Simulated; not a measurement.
# Charge state 0 of As_S-Pd_Ga in Ga2S3 (Cc), part 2 of 3

One charge state (0) of a complex in Ga2S3 (Cc), run in a cell of 40 host atoms with 1 S and 1 Ga taken out and 1 As and 1 Pd put in.

Plane-wave PAW DFT, LDA; relaxation and single points of a defect supercell.

So far: The structure; Geometry, LDA.

## (2) Geometry, LDA (continued)

Level of this step: plane-wave PAW DFT, LDA; relaxation of all atoms of a defect supercell.

Relaxation path:

```csv
step,energy less that of the first step (eV),largest force component (eV/Å)
1,0.0000,2.8535
2,-1.9014,0.7370
3,-2.2356,0.3320
4,-2.4121,0.3283
5,-2.5164,0.3142
6,-2.6288,0.2336
7,-2.7038,0.2820
8,-2.7209,0.3406
9,-2.7738,0.0729
10,-2.7790,0.0435
11,-2.7813,0.0188
```

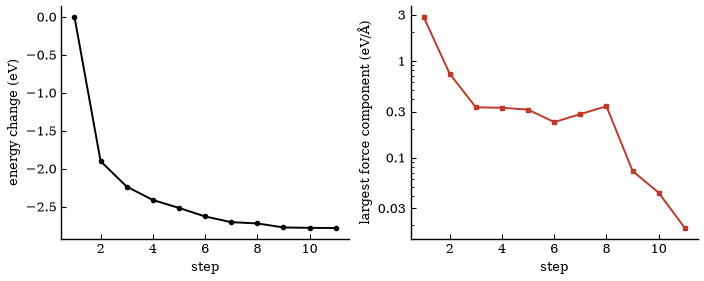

Energy and largest force along the relaxation.

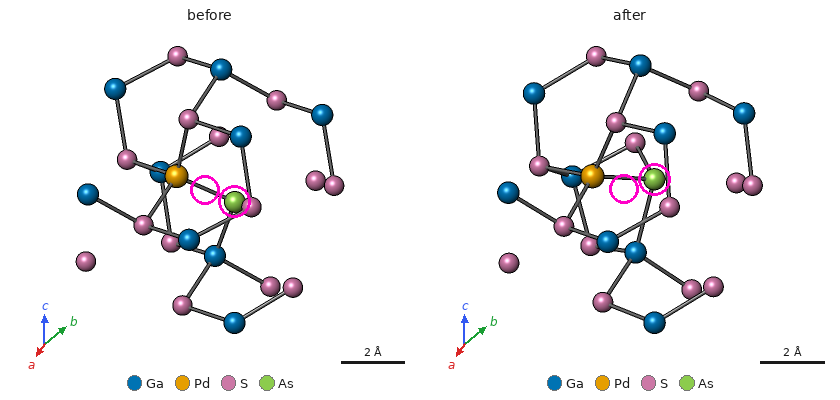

Before and after: the atoms that start within 5 Å of the centre. As36, which moves most, is ringed if it is among them. A ring with no atom in it marks the empty centre. Bonds to atoms that aren't drawn are left out.

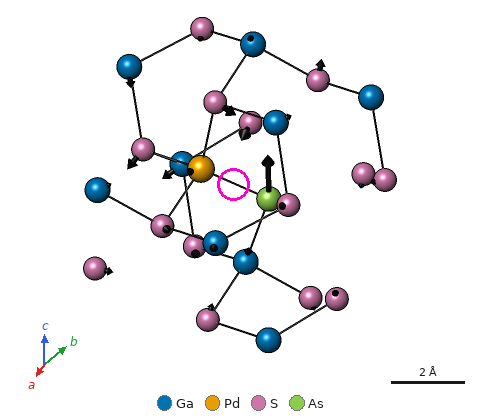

Displacements in the relaxation from the typed sites near the centre, exaggerated, the mean shift taken out; the longest in the cell stands for 0.91 Å. A ring marks the centre wherever it is empty. Bonds to atoms that aren't drawn are left out.

The atoms that moved most (Å, from the sites as typed, ahead of the random displacement, the mean shift of all atoms taken out):

```csv
atom,dx,dy,dz,length
As36,0.648,-0.175,-0.618,0.913
S38,-0.271,0.203,0.189,0.388
S28,-0.294,0.017,-0.091,0.308
S24,-0.038,-0.266,0.150,0.308
Ga2,-0.249,0.085,-0.110,0.285
S30,0.224,0.067,-0.014,0.234
Ga11,-0.186,-0.097,0.049,0.215
S18,-0.078,-0.136,-0.075,0.174
```

Final coordinates:

```xyz
40
Lattice="-3.5567 6.2935 5.9533 7.3733 0.0000 5.9176 10.9300 6.2935 -0.0358" Properties=species:S:1:pos:R:3 pbc="T T T"
Ga    1.7673    3.6159    2.2811
Ga    7.1086    6.8100    2.1253
Ga    3.8469    6.7320    8.1654
Ga    9.3647    9.8212    8.2417
Ga   10.9992    2.7493    5.2178
Ga   16.5761    5.8192    5.2133
Ga    5.7046    5.8166    5.1282
Ga   11.0776    9.1021    5.2323
Ga    3.6745    0.6445    2.2035
Ga    9.0598    3.8506    2.2890
Ga    5.3806    3.6566    8.1836
Ga   11.0323    6.8640    8.1003
Ga    7.2621    2.4763    5.2366
Ga   12.9299    5.6390    5.1296
Ga    1.9488    5.7996    5.1387
Pd    7.2803    8.8338    5.0376
S    -0.1085    2.5263    2.9831
S     5.3669    5.5197    2.8405
S     1.9189    5.7331    8.8835
S     7.3111    8.9247    8.8963
S     9.0370    3.7724    5.8946
S    14.6657    6.9347    5.7955
S     3.8089    6.9440    5.8696
S     9.0933    9.8137    6.0243
S     7.2269    2.6243    2.9416
S    12.7697    5.7362    2.8691
S     9.0723    5.8543    8.7521
S    14.3004    8.9514    8.6956
S     5.3906    3.6143    5.8699
S    11.1317    6.8681    5.8144
S     0.0132    6.8276    5.8659
S     5.4230   10.0094    6.0039
S     7.4559    0.4670    6.0680
S    12.8035    3.6560    6.0475
S     1.9704    3.7896    5.9951
As    8.0308    6.6448    5.3928
S     3.5667    2.6489    3.0820
S     8.8906    5.9719    3.2237
S     5.6495    5.7301    8.8983
S    11.1073    8.8128    9.1041
```

The largest force component ends at 0.0188 eV/Å, within the tolerance of 0.02 eV/Å. The energy fell by 2.78 eV, counted from the randomly displaced start.

The atoms nearest to the centre after the run:

```csv
atom,distance (Å)
Pd16,1.129
As36,1.400
Ga7,2.639
S24,2.679
S32,2.919
S28,3.037
S38,3.387
S20,3.491
```

Among the atoms that came to bonding distance: S38–As36 2.43 Å (from 3.62).

## (3) Single point on the relaxed structure

The relaxed structure is kept and the sampling changed to a 2×2×2 shifted mesh. This run also reports how far each state near the gap is spread.

The sampling is now a 2×2×2 shifted mesh.

The input, q0.point/input.yaml:

```yaml
crystal:
  checkpoint: "../q0.relax.run"
  host: checkpoint
basis:
  ecutwfc: 420
  xc_grid: 2
hamiltonian:
  xc: lda
kpoints:
  mp_grid: { grid: [2, 2, 2], shift: [0.5, 0.5, 0.5] }
scf:
  occupations: { method: fermi_dirac, width: 0.01 }
  max_iter: 60
output:
  forces: true
  eigenvalues: true
  charged_corrections:
    epsilon: [[6.45, 0.0, -0.06], [0.0, 6.55, 0.0], [-0.06, 0.0, 6.7]]
    static_epsilon: [[9.5, 0.0, -1.74], [0.0, 9.36, 0.0], [-1.74, 0.0, 12.67]]
    defect_position: [0.605688, 0.336984, 0.640675]
  eigenstates: { localisation: true }
  populations: true
  band_densities: [{ bands: [v1, v1] }, { bands: [c1, c1] }]
  write_density: true
  write_potential: true
  volumetric_format: npy
checkpoint:
  write: "../q0.point.run"
  compress: false
  write_wavefunctions: false
  write_every: 100000
```

Command:

```bash
dft run input.yaml --threads 4 --pin off --max-ram 6594MiB --backend cpu --events-out ev --progress --plain --runs-dir out
```

Numbers of over 12 decimals in the logs are rounded to 6 here.

Output:

```text
[...]
crystal.checkpoint: the structure is that of <dir>, a `relax` run, at its step 11: its result, under lda at a charge of 0 e; 40 atoms read, 0 with a starting moment; no density is read with it (checkpoint.read); crystal.structure_sha256 for this input is
[...]
Crystal: 40 atoms, lattice volume = 817.433 Å³
Basis set: ecut = 420 eV, 15993 PW (Γ), exchange–correlation on 128×128×180 points (8 copies of the dense FFT grid, shifted against one another)
Bands: 223, of which v1, the nominal top of the filled ones, is band 183 counted from 1 (182 counted from 0)
Symmetry: 1 space group operations
[...]
k-points: 4 of 8 (time reversal used)
[...]
SCF iter   1: F=—  HF=-87246.376523 eV  |F-HF|=—  |Δ(HF+E_count)|=         —  Δρ=8.02e-3  dr2=5.94e-1  ethr=1.77e-3  ⟨swp⟩=6.0  Hψ=3392  notcnv=0  defer=4
[...]
SCF iter   9: F=-87246.223975 eV  HF=-87246.223975 eV  |F-HF|=3.26e-8  |Δ(HF+E_count)|=   8.13e-8  Δρ=2.59e-6  dr2=7.09e-8  ethr=2.73e-11  ⟨swp⟩=14.2  Hψ=8297  notcnv=0
SCF 1 converged in 9 iterations: F = -87246.223975 eV  dr2 = 7.09e-8
[...]
SCF converged after 9 iterations
Free energy (F): -87246.223975 eV
[...]
Internal energy: -87246.223975 eV  (E = F + TS)
E sigma→0 (E₀):  -87246.223975 eV
Fermi energy:    6.926268 eV
[...]
--- Forces (eV/Å), atoms counted from 1 ---
  atom   1  Ga     0.03073928    -0.00832141     0.01174096
  atom   2  Ga    -0.00296465     0.09136978     0.00562233
  [... 4 atoms left out ...]
  atom   7  Ga    -0.02766402    -0.07291528     0.05633176
  [... 8 atoms left out ...]
  atom  16  Pd     0.12021813    -0.06603520     0.30714721
  [... 3 atoms left out ...]
  atom  20  S      0.08954119    -0.03150186     0.08216572
  [... 2 atoms left out ...]
  atom  23  S     -0.00349763     0.06516984    -0.00865811
  atom  24  S      0.13989259     0.09339269     0.04083035
  [... 3 atoms left out ...]
  atom  28  S     -0.03497413    -0.07598605    -0.21072578
  [... 3 atoms left out ...]
  atom  32  S     -0.19201193     0.04389140    -0.10872945
  [... 3 atoms left out ...]
  atom  36  As     0.12403919     0.00136177    -0.21323601
  [... 1 atom left out ...]
  atom  38  S      0.12013969    -0.06656935     0.05478602
  [... 2 atoms left out ...]
  max |Σ_I F_I| component: 7.95e-5 eV/Å
--- Band table (eV) ---
[...]
[... further k-points left out ...]
--- Löwdin populations: 40 sites ---
  site symbol       q [e]
     0     Ga     12.7439
     1     Ga     12.7689
  [... 4 atoms left out ...]
     6     Ga     12.8778
  [... 8 atoms left out ...]
    15     Pd     17.1542
  [... 3 atoms left out ...]
    19      S      6.0744
  [... 2 atoms left out ...]
    22      S      6.0408
    23      S      6.2097
  [... 3 atoms left out ...]
    27      S      6.1864
  [... 3 atoms left out ...]
    31      S      6.2572
  [... 3 atoms left out ...]
    35     As     14.8892
  [... 1 atom left out ...]
    37      S      6.0471
  [... 2 atoms left out ...]
  spilling = 0.005028 (of n_electrons = 366.000000)
--- Band densities, each state counted as filled ---
  window                                       electrons  max residual (eV)  cut levels
  bands: [v1, v1]                               2.000000             1.1e-9           0
  bands: [c1, c1]                               2.000000             1.7e-4           0
```

Wall time 46 s (4 threads of Arm Neoverse V2, shared host); peak memory 3.4 GiB.

Under LDA at a 2×2×2 shifted mesh the largest force component on this structure is 0.31 eV/Å, so it isn't at rest in these settings.

From eigenstates.tsv, first k-point; energies on the run's zero. The participation number counts the atoms that a state is spread over, of 40; bands count from 0.

```csv
spin,band,energy (eV),occupation,participation,largest share on,share
both,177,5.707,2.00,14.4,Pd16,0.15
both,178,5.766,2.00,14.5,Pd16,0.16
both,179,5.871,2.00,12.6,S39,0.18
both,180,5.955,2.00,11.4,S40,0.22
both,181,6.088,2.00,8.5,S37,0.25
both,182,6.572,2.00,9.7,Pd16,0.25
both,183,7.366,0.00,6.7,Pd16,0.27
both,184,7.979,0.00,6.5,As36,0.32
both,185,8.635,0.00,27.2,Ga7,0.09
both,186,8.809,0.00,31.1,Ga11,0.06
both,187,8.865,0.00,33.0,S18,0.05
```

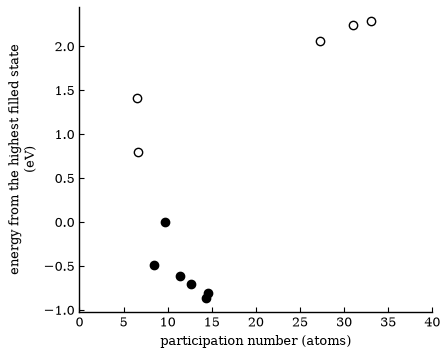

States next to the filling edge at the first k-point: energy against spread. Filled marks are occupied, open marks empty.

Under LDA at the first k-point of a 2×2×2 shifted mesh, the highest filled state is spread over 10 of 40 atoms, and the lowest empty one, 0.79 eV above it, is spread over 7 of 40 atoms.

Valence electrons by atom (Löwdin), nearest atoms first, with the excess over far atoms of the same element, which can also hold differences between inequivalent host sites (the log counts sites from 0):

```csv
atom,distance from the centre (Å),electrons,excess
Pd16,1.13,17.154,-
As36,1.40,14.889,-
Ga7,2.64,12.878,0.120
S24,2.68,6.210,0.109
S32,2.92,6.257,0.157
S28,3.04,6.186,0.086
S38,3.39,6.047,-0.054
S20,3.49,6.074,-0.026
```

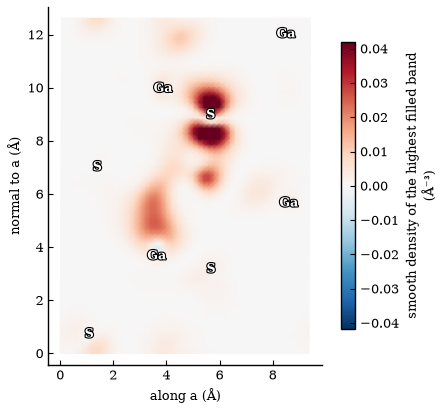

Smooth density of the highest filled band in the ac plane at fractional y = 0.337, through the centre, with atoms of Ga and S within 0.45 Å of it.

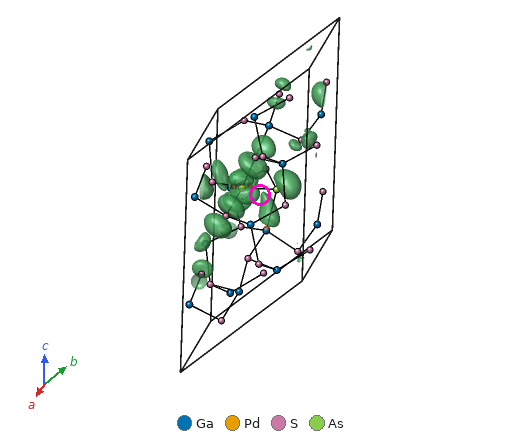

Surfaces of smooth density of the highest filled band = ±0.017 Å⁻³, which hold about 50 % of the integral of its size. The two colours are the two signs. A ring marks the centre wherever it is empty.

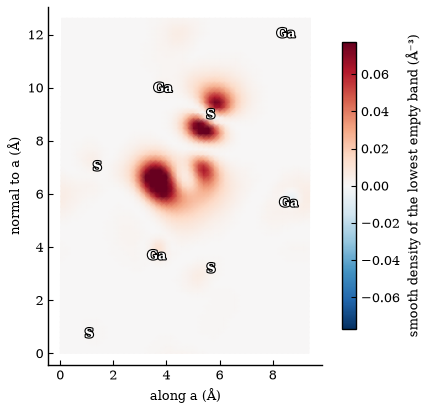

Smooth density of the lowest empty band in the ac plane at fractional y = 0.337, through the centre, with atoms of Ga and S within 0.45 Å of it.

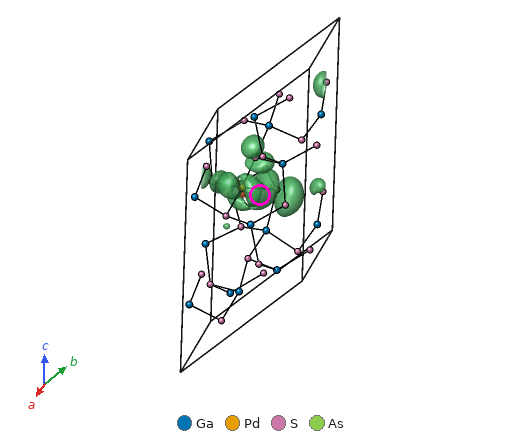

Surfaces of smooth density of the lowest empty band = ±0.023 Å⁻³, which hold about 50 % of the integral of its size. The two colours are the two signs. A ring marks the centre wherever it is empty.

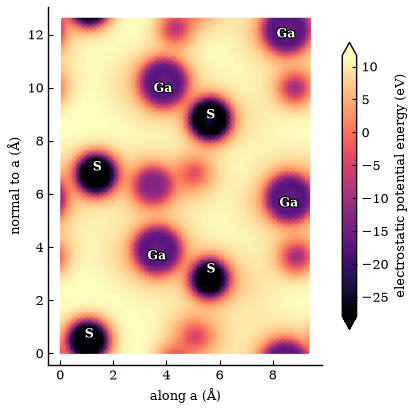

Electrostatic potential energy in the ac plane at fractional y = 0.337, through the centre, with atoms of Ga and S within 0.45 Å of it. With pseudopotentials it is smooth inside the atoms' cores, unlike the true potential.

(Part 2 of 3 ends here.)

[Logs are printed without paths, hosts, clocks, repeated set-up lines and the standing remarks that a program may print on its own settings, such as how far it seeks lower states.]

[Hosts, paths, dates, database ids (printed as entryN), source tags and the programs' standing remarks are cut or masked in the printed files.]

[A defect's name tells the site on which it was built; relaxed atoms can leave that site.]

[For some hosts the program warned that the k-mesh of the response run may be too coarse for force constants and the static dielectric constant; such warnings are not shown here.]
